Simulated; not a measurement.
# Li_i in Li₅SbO₅: formation energy and charge states

A Li interstitial, placed in a void with 4 neighbours (Li_i) in Li₅SbO₅ (C2/m), in a supercell of 88 atoms. The energies are r²SCAN results of an electronic-structure code, at geometries from PBEsol. Formation energies are given with chemical potentials of the pure elements. For Li this is the Li-rich limit, where the defect costs the least; other conditions shift all charge states alike. The solid line is the lowest formation energy, dotted lines continue each charge state, and the slope is the charge.

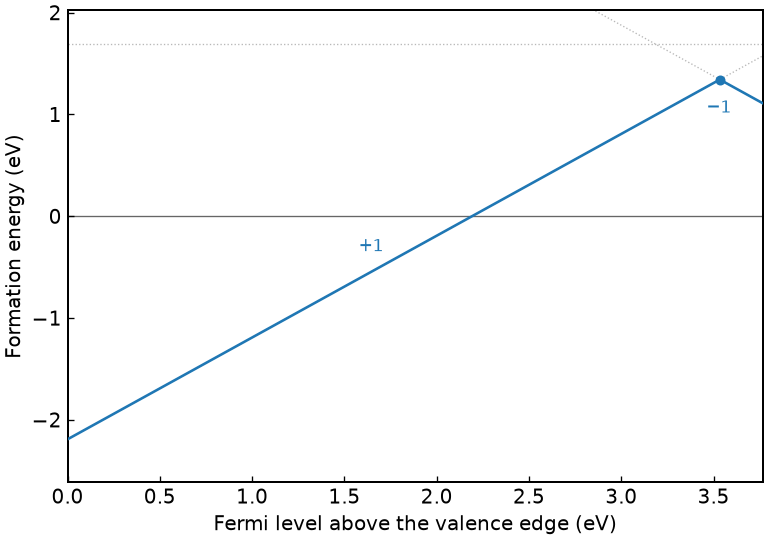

As the Fermi level rises through the gap, the lowest state goes +1 → −1. The transition level is ε(+1/−1) = 3.53 eV, counted from the valence edge. 0 is never the lowest state: the defect goes from +1 straight to −1, which is called negative-U behaviour. The formation energy is negative below about 2.2 eV; the crystal would take up the defect until the Fermi level leaves that range.

```
charge state  formation energy at the valence edge (eV)  at the conduction edge (eV)
          +1                                      −2.19                         1.58
           0                                       1.69                         1.69
          −1                                       4.88                         1.11
```

Charge states from +1 to −1 were run. Only this site was run; in some charge states another one may be lower. Charged states carry corrections for the periodic images and the potential's zero, of up to 0.24 eV. The gap is 3.77 eV in r²SCAN, as a rule still less than the measured one. The host's structure is taken as given; whether Li₅SbO₅ has it at room conditions isn't tested.

Values given without a source come from calculations.

Wall times in the study that this comes from, which may hold more runs than are used here, all on 4 threads of Arm Neoverse V1, shared host:

| run | level | formula | atoms | charge | k-mesh | cutoff | wall time |
| --- | --- | --- | --- | --- | --- | --- | --- |
| SCF | r2SCAN | Li41Sb8O40 | 89 | -1 | 1×1×1 | 500 eV | 63 s |
| SCF and fields at the nuclei | r2SCAN, spin-polarised | Li41Sb8O40 | 89 | 0 | 1×1×1 | 500 eV | 3.1 min |
| SCF | r2SCAN | Li41Sb8O40 | 89 | +1 | 1×1×1 | 500 eV | 57 s |
| SCF and bands | r2SCAN | Li5SbO5 | 11 | 0 | 2×2×2 | 500 eV | 22 s |
| place-levels (post-processing) | r2SCAN | Li41Sb8O40 | 89 | 0 | – | – | 0.26 s |

Each time is that of one step. Some steps read the files of earlier runs, which need not all be listed here.
